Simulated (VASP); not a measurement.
# CdSnSe2: pressure against volume, fitted and tested on a withheld row

System: CdSnSe2, 1 Sn, 1 Cd and 2 Se in the cell, space group R-3m. It takes the structure of a Materials Project entry for SnPbSe2 (space group 166 there), with some of its atoms replaced by other elements, volume scaled by an estimate. From the study “A VASP study of CdSnSe2 (r2SCAN + D4): structure first, properties next”.

Method: r2SCAN with D4; plane waves and PAW (Sn_d, Cd, Se); invented cell (VASP 6.6.1). Settings shared by all rows: PAW datasets (Sn_d, Cd, Se), PAW release PBE 64, 6×6×6 k-mesh, ENCUT 400 eV, ISMEAR -1, SIGMA 0.05 eV. The other levels ran on the cell relaxed with r2SCAN + D4, and without spin-orbit coupling unless named. Spin-orbit coupling is left out, and with elements this heavy it would split and shift bands near the edges, and it can change the kind of a small gap. All values are for a static lattice at zero temperature.

Each row is one run; the cell is scaled evenly and the fractional positions agree within 0.0002.

Computed values, one withheld:

```
volume (Å³/atom)  pressure (GPa)
           23.37           4.481
          23.867           2.814
          24.364               ?
          24.862          -0.023
          25.359          -1.222
          25.856          -2.267
          26.353          -3.083
```

Fit the rows given and predict the pressure at volume = 24.364 Å³/atom.

**Law.** The bulk modulus is B = −dP/d ln V, and it changes with volume, so the pressure is fitted as a parabola in u = ln(V/24.862). In symbols, P = c0 + c1 u + c2 u², with pressure in GPa.

**Fit.** Least squares on 6 rows gives c0 = -0.041805, c1 = -62.6177 and c2 = 171.842.

| volume (Å³/atom) | u | computed | fit | computed − fit |
| --- | --- | --- | --- | --- |
| 23.37 | -0.061887 | 4.481 | 4.4916 | -0.0106 |
| 23.867 | -0.040844 | 2.814 | 2.8024 | 0.0116 |
| 24.862 | 0 | -0.023 | -0.0418 | 0.0188 |
| 25.359 | 0.019793 | -1.222 | -1.2139 | -0.0081 |
| 25.856 | 0.039202 | -2.267 | -2.2325 | -0.0345 |
| 26.353 | 0.058242 | -3.083 | -3.1059 | 0.0229 |

At V = 24.862, where u = 0, the slope gives B = −dP/d ln V = 62.6 GPa. The fit crosses zero pressure at u = -6.7e-4, V = 24.85 Å³/atom.

Shape and fractional positions are held, so this modulus can lie above that of a cell free to relax.

**Prediction.** At volume = 24.364 Å³/atom, u = -0.020234, so the law predicts 1.2955 GPa. The computed value is 1.320 GPa, 0.0245 above the prediction (1.9 % of it). The row lies between fitted rows, so this is an interpolation. The miss is about equal to the rms residual of the fit, 0.0199.

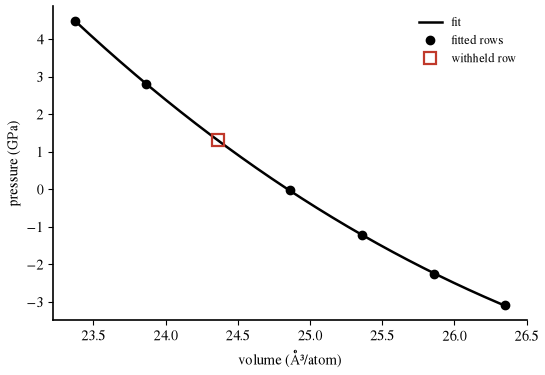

The rows, the fitted law and the withheld row.

Measured cost of this study's runs, whether or not they are used above (VASP, SCF, r2SCAN+D4, CdSnSe2, 4 atoms, k-mesh 6×6×6, cutoff 400 eV): 7 runs, 1.8 to 1.9 min each, on 2 MPI ranks of Intel Xeon 6975P-C (Granite Rapids), shared host.

[Lines on the potential files, build, host, timing and source positions are cut from VASP's logs without a mark.]

[Logs are printed without paths, hosts, clocks, repeated set-up lines and the standing remarks that a program may print on its own settings, such as how far it seeks lower states.]

[Hosts, paths, dates, database ids (printed as entryN), source tags and the programs' standing remarks are cut or masked in the printed files.]

[A measured line is paired with the nearest computed mode of its activity, which favours agreement.]

[In band tables of VASP the shares of atoms and orbitals are scaled to a sum of 1 inside the atoms' spheres.]
